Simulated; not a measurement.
# ZrAs2 (Pnma): the cell at rest

Aim: bring ZrAs2 (Pnma) to small forces and stress, as phonons need.

Program: an electronic-structure code. Level of theory: DFT PBEsol, scalar-relativistic, plane waves, PAW. Results are calculated unless marked as measured.

## Step 1: The starting structure

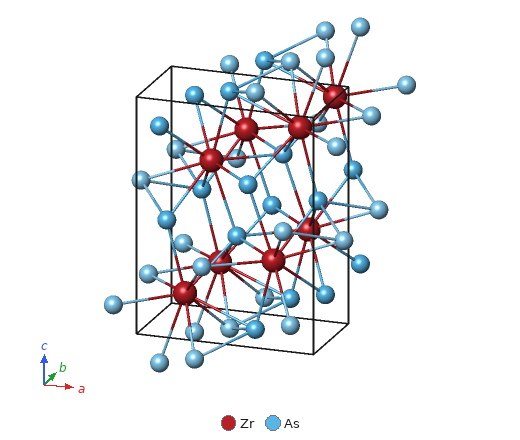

The cell as given, from a free direction (zirconium red, arsenic blue). 1×2×1 cells are drawn. Some periodic images of atoms are drawn too.

Coordinates:

```cif
data_structure
_symmetry_space_group_name_H-M 'P 1'
_symmetry_Int_Tables_number 1
_cell_length_a 6.8010
_cell_length_b 3.6890
_cell_length_c 9.0270
_cell_angle_alpha 90.000
_cell_angle_beta 90.000
_cell_angle_gamma 90.000
_cell_volume 226.48
loop_
_atom_site_label
_atom_site_type_symbol
_atom_site_fract_x
_atom_site_fract_y
_atom_site_fract_z
_atom_site_occupancy
Zr1 Zr 0.77500 0.75000 0.84100 1
Zr2 Zr 0.22500 0.25000 0.15900 1
Zr3 Zr 0.72500 0.25000 0.34100 1
Zr4 Zr 0.27500 0.75000 0.65900 1
As5 As 0.91900 0.75000 0.14800 1
As6 As 0.08100 0.25000 0.85200 1
As7 As 0.58100 0.25000 0.64800 1
As8 As 0.41900 0.75000 0.35200 1
As9 As 0.87800 0.75000 0.54100 1
As10 As 0.12200 0.25000 0.45900 1
As11 As 0.62200 0.25000 0.04100 1
As12 As 0.37800 0.75000 0.95900 1
```

## Step 2: A coarse first look

A quick single point on a coarse mesh tells whether the cell has a gap and how far it is from rest, which sets the k mesh and smearing that follow.

input.yaml reads:

```yaml
crystal:
  lattice:
    - [6.801, 0.0, 0.0]
    - [0.0, 3.689, 0.0]
    - [0.0, 0.0, 9.027]
  atoms:
    - { symbol: Zr, position: [0.775, 0.75, 0.841] }
    - { symbol: Zr, position: [0.225, 0.25, 0.159] }
    - { symbol: Zr, position: [0.725, 0.25, 0.341] }
    - { symbol: Zr, position: [0.275, 0.75, 0.659] }
    - { symbol: As, position: [0.919, 0.75, 0.148] }
    - { symbol: As, position: [0.081, 0.25, 0.852] }
    - { symbol: As, position: [0.581, 0.25, 0.648] }
    - { symbol: As, position: [0.419, 0.75, 0.352] }
    - { symbol: As, position: [0.878, 0.75, 0.541] }
    - { symbol: As, position: [0.122, 0.25, 0.459] }
    - { symbol: As, position: [0.622, 0.25, 0.041] }
    - { symbol: As, position: [0.378, 0.75, 0.959] }
kpoints:
  mp_grid: { grid: [4, 6, 2] }
hamiltonian:
  xc: pbesol
scf:
  occupations: { method: gaussian, width: 0.1 }
output:
  forces: true
  stress: true
  eigenvalues: true
```

Run with:

```
dft run input.yaml --threads 16 --pin off --max-ram 61440MiB --backend cuda --events-out ev --progress --plain --runs-dir out
```

Numbers of over 12 decimals in the logs are rounded to 6 here.

The log of the run:

```text
Engine: dft, aarch64-unknown-linux-gnu
Pseudopotentials: kind: paw
Pseudopotential: Zr, paw, valence charge 12, recommended cutoff 420 eV (normal), Zr.paw
Pseudopotential: As, paw, valence charge 15, recommended cutoff 420 eV (normal), As.paw
Functional definition: PBEsol
  exchange = pbesol_x
  correlation = pbesol_c
concurrent solve slots: 12 of 16 are kept, ahead of what memory takes: no pass of the eigensolver takes more rounds on 12
device memory: the entry about to start is reckoned to put 13.5 GiB on a device that reports 182.5 GiB free
[...]
Symmetry: 8 space group operations
Space group: Pnma (ITA 62), of the structure as read, at distance tolerance 6.1e-5 Å
k-points: 24 of 48
Non-local potential: Zr, projectors of the file, l = 0: 3, l = 1: 2, l = 2: 2, l = 3: 2
Non-local potential: As, projectors of the file, l = 0: 2, l = 1: 2, l = 2: 3, l = 3: 1
PAW form: soft (Blöchl's): semilocal exchange-correlation on the pseudo side does not see the compensation charge
[...]
k-point 2: bands = [... 80 lower, 13.0156, 13.8205, 14.0769, 14.1185, 14.2151, 14.6702, 14.8907, 15.2963, ... 13 higher]
  k-point 23: bands = [... 80 lower, 12.3819, 12.3819, 12.3819, 12.3819, 15.9627, 15.9627, 15.9627, 15.9627, ... 13 higher]
```

The job ended after 1.5 s (1 × NVIDIA GB200 with 16 threads of Arm Neoverse V2, shared host; peak memory 1.1 GiB).

Numbers from this step:

* pressure: -1.558 GPa
* volume per atom: 18.87 Å³
* gap on the k-mesh: 0 eV

The coarse mesh shows no gap and a pressure of -1.6 GPa.

## Step 3: Bringing the structure to rest

Harmonic phonons are second derivatives at a point where the forces vanish, and they are wanted at zero stress, so atoms and cell are relaxed first.

Edit input.yaml of step 2 so:

```diff
@@ -19,3 +19,3 @@
 kpoints:
-  mp_grid: { grid: [4, 6, 2] }
+  mp_grid: { grid: [4, 8, 4] }
 hamiltonian:
@@ -28 +28,6 @@
   eigenvalues: true
+relax:
+  adjacent_minimum: "off"
+  f_tol: 0.005
+  max_steps: 80
+  cell: { stress_tol: 0.05 }
```

The log of the run:

```text
[...]
GPU FFT provider: cuFFT
GPU libraries: cuBLAS 13.8.1, cuFFT 12.4.0, cuSOLVER 12.3.2
[...]
Crystal: 12 atoms, lattice volume = 226.477 Å³
Basis set: ecut = 420 eV, 4413 PW (Γ), exchange–correlation on 96×50×128 points (8 copies of the dense FFT grid, shifted against one another)
Bands: 101, of which v1, the nominal top of the filled ones, is band 84 counted from 1 (83 counted from 0)
[... 1 set-up line as in the run before ...]
[...]
k-points: 45 of 128
[...]
GPU buffer pool allocated for 76800 grid points (all kernels)
GPU transforms: local potential and band sums: pruned to the plane-wave sphere, on 45×25×64
[...]
SCF iter   1: F=—  HF=-55029.738504 eV  |F-HF|=—  |Δ(HF+E_count)|=         —  Δρ=3.92e-3  dr2=1.88e-2  ethr=1.77e-3  ⟨swp⟩=5.5  Hψ=16296  notcnv=0  defer=1
[...]
SCF iter   7: F=-55029.739170 eV  HF=-55029.739170 eV  |F-HF|=6.31e-8  |Δ(HF+E_count)|=   1.24e-7  Δρ=4.36e-6  dr2=5.67e-8  ethr=5.95e-11  ⟨swp⟩=7.2  Hψ=20626  notcnv=0
SCF 1 converged in 7 iterations: F = -55029.739170 eV  dr2 = 5.67e-8
[...]
relax step   1: F+E_penalty+E_count = -55029.73916996 eV  Δ(F+E_penalty+E_count) = +0.000e0 eV  max|allowed force component| = 3.714e-1 eV/Å  Δτ_max = 0.0000 Å  P = -1.632 GPa  Ω = 226.477 Å³  (7 SCF iters, dr2 threshold 1.00e-7 eV, accepted)
[...]
GPU FFT provider: cuFFT
GPU libraries: cuBLAS 13.8.1, cuFFT 12.4.0, cuSOLVER 12.3.2
[...]
Crystal: 12 atoms, lattice volume = 217.894 Å³
Basis set: ecut = 420 eV, 4263 PW (Γ), exchange–correlation on 96×50×128 points (8 copies of the dense FFT grid, shifted against one another)
[...]
GPU buffer pool allocated for 76800 grid points (all kernels)
[...]
iter 1 solved again at ethr=2.04e-4 eV; its pass at ethr=3.10e-3 eV (dr2=3.42e-1 eV) is discarded
[...]
SCF iter   8: F=-55029.649810 eV  HF=-55029.649810 eV  |F-HF|=7.57e-8  |Δ(HF+E_count)|=   8.68e-7  Δρ=5.82e-6  dr2=1.37e-7  ethr=3.21e-10  ⟨swp⟩=4.7  Hψ=14631  notcnv=0
SCF 2 converged in 8 iterations: F = -55029.649810 eV  dr2 = 1.37e-7
relax step   2: F+E_penalty+E_count = -55029.64980997 eV  Δ(F+E_penalty+E_count) = +8.936e-2 eV  max|allowed force component| = 7.051e-1 eV/Å  Δτ_max = 0.0942 Å  P = +3.253 GPa  Ω = 217.894 Å³  energy of the carried Pulay correction = +1.530e-3 eV  (8 SCF iters, dr2 threshold 1.20e-6 eV, rejected (line search))
[...]
GPU FFT provider: cuFFT
GPU libraries: cuBLAS 13.8.1, cuFFT 12.4.0, cuSOLVER 12.3.2
[...]
Crystal: 12 atoms, lattice volume = 223.460 Å³
Basis set: ecut = 420 eV, 4369 PW (Γ), exchange–correlation on 96×50×128 points (8 copies of the dense FFT grid, shifted against one another)
GPU buffer pool allocated for 76800 grid points (all kernels)
[...]
SCF iter  11: F=-55029.799719 eV  HF=-55029.799719 eV  |F-HF|=2.91e-11  |Δ(HF+E_count)|=  4.37e-11  Δρ=1.14e-7  dr2=5.18e-11  ethr=1.00e-12  ⟨swp⟩=4.1  Hψ=13364  notcnv=0
SCF 3 converged in 11 iterations: F = -55029.799719 eV  dr2 = 5.18e-11
[...]
relax step   3: F+E_penalty+E_count = -55029.79971924 eV  Δ(F+E_penalty+E_count) = -6.055e-2 eV  max|allowed force component| = 3.748e-2 eV/Å  Δτ_max = 0.0383 Å  P = -0.151 GPa  Ω = 223.460 Å³  energy of the carried Pulay correction = +5.311e-4 eV  (11 SCF iters, accepted)
[...]
relax step   4: F+E_penalty+E_count = -55029.80070115 eV  Δ(F+E_penalty+E_count) = -9.819e-4 eV  max|allowed force component| = 1.520e-2 eV/Å  Δτ_max = 0.0046 Å  P = +0.045 GPa  Ω = 223.151 Å³  energy of the carried Pulay correction = +5.859e-4 eV  (5 SCF iters, dr2 threshold 3.27e-7 eV, accepted)
[...]
relax step   5: F+E_penalty+E_count = -55029.80085372 eV  Δ(F+E_penalty+E_count) = -1.526e-4 eV  max|allowed force component| = 2.920e-3 eV/Å  Δτ_max = 0.0029 Å  P = +0.006 GPa  Ω = 223.203 Å³  energy of the carried Pulay correction = +5.767e-4 eV  (5 SCF iters, dr2 threshold 6.06e-8 eV, accepted)
[...]
GPU FFT provider: cuFFT
GPU libraries: cuBLAS 13.8.1, cuFFT 12.4.0, cuSOLVER 12.3.2
[...]
GPU buffer pool allocated for 76800 grid points (all kernels)
[...]
SCF iter   5: F=-55029.800302 eV  HF=-55029.800302 eV  |F-HF|=5.82e-11  |Δ(HF+E_count)|=   1.57e-9  Δρ=1.33e-7  dr2=8.07e-11  ethr=1.00e-12  ⟨swp⟩=2.9  Hψ=14550  notcnv=0
SCF 6 converged in 5 iterations: F = -55029.800302 eV  dr2 = 8.07e-11
relax step   6: F+E_penalty+E_count = -55029.80030204 eV  Δ(F+E_penalty+E_count) = +5.517e-4 eV  max|allowed force component| = 2.934e-3 eV/Å  Δτ_max = 0.0000 Å  P = +0.005 GPa  Ω = 223.203 Å³  stress off target by 1.94e-2 GPa  SCF on the basis re-selected at this cell (its energy is not comparable with the rows above)  (5 SCF iters)
basis re-selected at this cell: Δ(F+E_penalty+E_count) = +5.517e-4 eV, ΔP = -0.001 GPa vs the last step (what re-selecting the basis moved, of the pressure what is left beyond the Pulay correction that the steps carried, after the strain that the cell walked since its last selection, with what the two solves' SCF thresholds leave and, on support functions, any second-order correction that the steps lacked; it is no m [...]
SCF converged after 5 iterations
Free energy (F): -55029.800302 eV
[...]
Internal energy: -55029.788554 eV  (E = F + TS)
E sigma→0 (E₀):  -55029.794428 eV
Entropy (-TS):   -0.011748 eV (-0.979 meV/atom)
Fermi energy:    14.550346 eV
[...]
--- Forces (eV/Å), atoms counted from 1 ---
  atom   1  Zr     0.00022592     0.00000000     0.00293410
  atom   2  Zr    -0.00022592    -0.00000000    -0.00293410
  atom   3  Zr    -0.00022592    -0.00000000     0.00293410
  atom   4  Zr     0.00022592     0.00000000    -0.00293410
  atom   5  As     0.00048925    -0.00000000    -0.00034793
  atom   6  As    -0.00048925     0.00000000     0.00034793
  atom   7  As    -0.00048925     0.00000000    -0.00034793
  atom   8  As     0.00048925    -0.00000000     0.00034793
  atom   9  As     0.00154692     0.00000000    -0.00196042
  atom  10  As    -0.00154692     0.00000000     0.00196042
  atom  11  As    -0.00154692     0.00000000    -0.00196042
  atom  12  As     0.00154692     0.00000000     0.00196042
  max |Σ_I F_I| component: 2.60e-18 eV/Å
--- Stress (GPa, compression-positive) ---
        0.019426       0.000000       0.000000
        0.000000       0.000757      -0.000000
        0.000000      -0.000000      -0.006591
  P = ⅓ Tr σ = 0.0045 GPa (0.045 kbar)
--- Band table (eV; the first three rows and the last of 45) ---
  k-point 0: bands = [... 80 lower, 13.0254, 13.6244, 14.0426, 14.2221, 14.5611, 15.1612, 15.2699, 15.4581, ... 13 higher]
  k-point 1: bands = [... 80 lower, 13.2457, 13.3815, 14.0705, 14.2428, 14.7781, 15.1970, 15.3001, 15.5172, ... 13 higher]
  k-point 2: bands = [... 80 lower, 13.0750, 13.0750, 14.3950, 14.3950, 14.7587, 14.7587, 15.6298, 15.6298, ... 13 higher]
  k-point 44: bands = [... 80 lower, 12.6142, 12.6142, 12.6142, 12.6142, 16.3584, 16.3584, 16.3584, 16.3584, ... 13 higher]
--- Relaxed structure (5 steps of the walk, 4 accepted, 1 SCFs on fresh bases) ---
  F+E_penalty+E_count = -55029.80030204 eV   max|allowed force component| = 2.934e-3 eV/Å   (the final SCF, on the basis selected at the relaxed cell)
  cell:  # Å, volume = 223.2031 Å³
    - [6.756189, 0.0, 0.0]
    - [0.0, 3.669270, 0.0]
    - [0.0, 0.0, 9.003651]
  atoms:
    - { symbol: Zr, position: [0.771146, 0.75, 0.837397] }
    - { symbol: Zr, position: [0.228854, 0.250000, 0.162603] }
    - { symbol: Zr, position: [0.728854, 0.250000, 0.337397] }
    - { symbol: Zr, position: [0.271146, 0.75, 0.662603] }
    - { symbol: As, position: [0.917841, 0.75, 0.146197] }
    - { symbol: As, position: [0.082159, 0.250000, 0.853803] }
    - { symbol: As, position: [0.582159, 0.250000, 0.646197] }
    - { symbol: As, position: [0.417841, 0.75, 0.353803] }
    - { symbol: As, position: [0.879166, 0.75, 0.542462] }
    - { symbol: As, position: [0.120834, 0.250000, 0.457538] }
    - { symbol: As, position: [0.620834, 0.250000, 0.042462] }
    - { symbol: As, position: [0.379166, 0.75, 0.957538] }
```

Elapsed: 5.1 s, on 1 × NVIDIA GB200 with 16 threads; peak memory 1.2 GiB; 28 s of CPU time.

The steps of the relaxation:

| step | energy less that of the first step (eV) | largest force component (eV/Å) | pressure (GPa) | volume (Å³) |
| --- | --- | --- | --- | --- |
| 1 | 0.0000 | 0.3714 | -1.63 | 226.48 |
| 2 | 0.0894 | 0.7051 | 3.25 | 217.89 |
| 3 | -0.0605 | 0.0375 | -0.15 | 223.46 |
| 4 | -0.0615 | 0.0152 | 0.05 | 223.15 |
| 5 | -0.0617 | 0.0029 | 0.01 | 223.20 |
| 6* | -0.0611 | 0.0029 | 0.00 | 223.20 |

Relaxation steps marked * repeat the geometry before them on a plane-wave basis chosen anew for their cell, so energy and pressure can jump there. Relaxation step 2 was tried and not accepted.

Forces are held to the 8 operations that the run works with; a distortion that breaks them can't arise in this run.

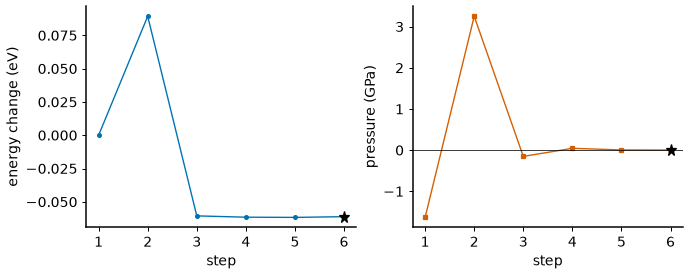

Energy and pressure along the relaxation. Stars mark steps on a basis chosen anew.

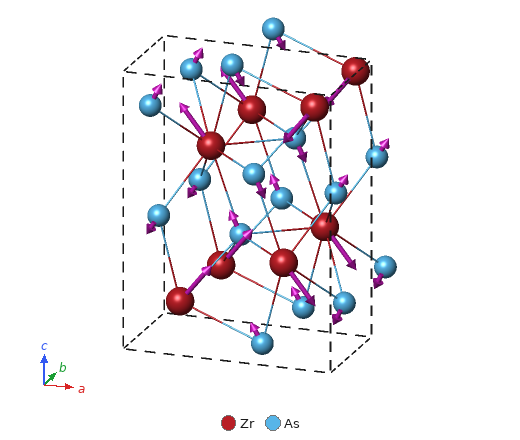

Displacements in the relaxation, exaggerated, measured against the changing cell; the longest in the cell stands for 0.04 Å. 1×2×1 cells are drawn.

| conventional cell, symmetrised | before | after | change |
| --- | --- | --- | --- |
| a (Å) | 6.801 | 6.756 | -0.7 % |
| b (Å) | 3.689 | 3.669 | -0.5 % |
| c (Å) | 9.027 | 9.004 | -0.3 % |
| volume (Å³/atom) | 18.87 | 18.60 | -1.4 % |

The atoms that moved most (Å, as changes of fractional coordinates times the final cell):

| atom | dx | dy | dz | length |
| --- | --- | --- | --- | --- |
| Zr4 | -0.026 | 0.000 | 0.032 | 0.042 |
| Zr1 | -0.026 | 0.000 | -0.032 | 0.042 |
| Zr2 | 0.026 | 0.000 | 0.032 | 0.042 |
| Zr3 | 0.026 | 0.000 | -0.032 | 0.042 |
| As6 | 0.008 | 0.000 | 0.016 | 0.018 |
| As7 | 0.008 | 0.000 | -0.016 | 0.018 |
| As8 | -0.008 | 0.000 | 0.016 | 0.018 |
| As5 | -0.008 | 0.000 | -0.016 | 0.018 |

This step gave:

| Quantity | Value |
| --- | --- |
| pressure | 0.004531 GPa |
| volume per atom | 18.60 Å³ |

In this step the volume went from 18.87 to 18.60 Å³/atom.

## Step 4: Tight relaxation

Phonons need a cell at rest on their own settings, so the relaxation is repeated with tight tolerances on forces and stress on the k mesh and occupations of the first response run.

input.yaml reads:

```yaml
crystal:
  lattice:
    - [6.7561888633, 0.0, 0.0]
    - [0.0, 3.669270289, 0.0]
    - [0.0, 0.0, 9.0036509829]
  atoms:
    - { symbol: Zr, position: [0.7711459825, 0.75, 0.8373971395] }
    - { symbol: Zr, position: [0.2288540175, 0.25, 0.1626028605] }
    - { symbol: Zr, position: [0.7288540175, 0.25, 0.3373971395] }
    - { symbol: Zr, position: [0.2711459825, 0.75, 0.6626028605] }
    - { symbol: As, position: [0.9178406759, 0.75, 0.1461972049] }
    - { symbol: As, position: [0.0821593241, 0.25, 0.8538027951] }
    - { symbol: As, position: [0.5821593241, 0.25, 0.6461972049] }
    - { symbol: As, position: [0.4178406759, 0.75, 0.3538027951] }
    - { symbol: As, position: [0.8791658827, 0.75, 0.5424624016] }
    - { symbol: As, position: [0.1208341173, 0.25, 0.4575375984] }
    - { symbol: As, position: [0.6208341173, 0.25, 0.0424624016] }
    - { symbol: As, position: [0.3791658827, 0.75, 0.9575375984] }
kpoints:
  mp_grid: { grid: [4, 8, 4] }
hamiltonian:
  xc: pbesol
scf:
  occupations: { method: methfessel_paxton, width: 0.15 }
output:
  forces: true
  stress: true
  eigenvalues: true
relax:
  adjacent_minimum: "off"
  f_tol: 0.001
  max_steps: 60
  cell: { stress_tol: 0.01 }
```

The log of the run:

```text
[...]
GPU FFT provider: cuFFT
GPU libraries: cuBLAS 13.8.1, cuFFT 12.4.0, cuSOLVER 12.3.2
[...]
Crystal: 12 atoms, lattice volume = 223.203 Å³
Basis set: ecut = 420 eV, 4357 PW (Γ), exchange–correlation on 96×50×128 points (8 copies of the dense FFT grid, shifted against one another)
[...]
- { symbol: As, position: [0.917862, 0.75, 0.146200] }
    - { symbol: As, position: [0.082138, 0.25, 0.853800] }
    - { symbol: As, position: [0.582138, 0.25, 0.646200] }
    - { symbol: As, position: [0.417862, 0.75, 0.353800] }
    - { symbol: As, position: [0.879249, 0.75, 0.542474] }
    - { symbol: As, position: [0.120751, 0.25, 0.457526] }
    - { symbol: As, position: [0.620751, 0.25, 0.042474] }
    - { symbol: As, position: [0.379249, 0.75, 0.957526] }
[key lines of the parts left out:]
SCF converged after 4 iterations
Free energy (F): -55029.794470 eV
Fermi energy:    14.547509 eV
P = ⅓ Tr σ = -0.0016 GPa (-0.016 kbar)
```

Run time: 4.8 s. Hardware: 1 × NVIDIA GB200 with 16 threads; peak memory 1.2 GiB; 19 s of CPU time.

Little changed from the start: no atom moved by 0.005 Å and no cell edge by 0.1 %.

This step gave:

* pressure: -0.001614 GPa

The largest force component left is 0.73 meV/Å and the pressure is -0.002 GPa, within the tolerances set. The cell now holds 18.60 Å³/atom.

## Step 5: Summary of results

```yaml
space_group_after_relaxation_within_0p01_a: Pnma
lattice_constant_a: 6.758 Å
lattice_constant_b: 3.669 Å
lattice_constant_c: 9.002 Å
volume_per_atom: 18.6 Å³
```

**Reading.** The largest force component left is 0.73 meV/Å and the pressure is -0.002 GPa, within the tolerances set. The cell now holds 18.60 Å³/atom. The relaxation keeps the symmetry of its start, so it says nothing on stability against lower symmetry.

[Logs are printed without paths, hosts, clocks, repeated set-up lines and the standing remarks that a program may print on its own settings, such as how far it seeks lower states.]

[Hosts, paths, dates, database ids (printed as entryN), source tags and the programs' standing remarks are cut or masked in the printed files.]
